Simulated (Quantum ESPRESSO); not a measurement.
# Infrared spectrum of LiC from first principles

LiC (space group Immm, No. 71), with a = 3.505 Å, b = 4.741 Å and c = 5.196 Å. The modes were computed with LDA in Quantum ESPRESSO (a plane-wave cutoff of 612 eV and 8 × 8 × 8 k-points), at the computed lattice constants. Each line is drawn with a width of 12 cm⁻¹, chosen for the plot; the lines are those of transverse modes, and the longitudinal ones of polar modes lie higher.

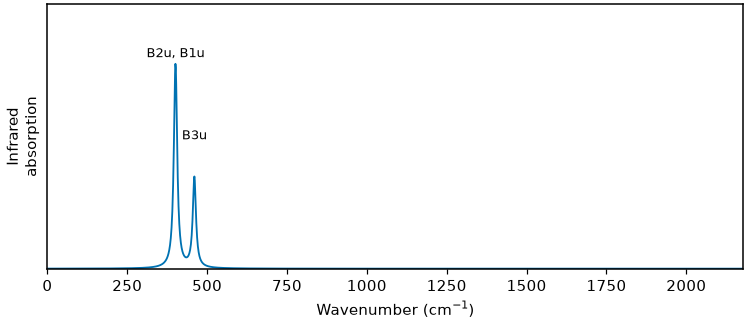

The primitive cell has four atoms, so there are 9 optical modes at the zone centre; they fall on nine frequencies. The strongest infrared line is the B2u one at 400.1 cm⁻¹.

| frequency (cm⁻¹) | modes | symmetry | infrared (strongest = 100) |
| --- | --- | --- | --- |
| 301.0 | 1 | B2g | 0 |
| 330.6 | 1 | B3g | 0 |
| 364.3 | 1 | B1g | 0 |
| 400.1 | 1 | B2u | 100 |
| 402.1 | 1 | B1u | 97 |
| 436.7 | 1 | B2g | 0 |
| 460.1 | 1 | B3u | 84 |
| 494.2 | 1 | Ag | 0 |
| 1927.3 | 1 | Ag | 0 |

Wall times in the study that this comes from, which may hold more runs than are used here (LDA, LiC, 4 atoms, k-mesh 8×8×8, cutoff 45 Ry), on shared hosts:

| program | run | hardware | wall time |
| --- | --- | --- | --- |
| Quantum ESPRESSO's pw.x | SCF | 4 MPI ranks of Arm Neoverse V2 | 6.4 s |
| Quantum ESPRESSO's ph.x | phonons by linear response | 4 MPI ranks of Arm Neoverse V2 | 2.4 min |
| Quantum ESPRESSO's dynmat.x | zone-centre modes, IR and Raman | 1 thread of Arm Neoverse V2 | 0.47 s |

Each time is that of one step. Some steps read the files of earlier runs, which need not all be listed here.

[This study's Quantum ESPRESSO runs used version 7.5.]
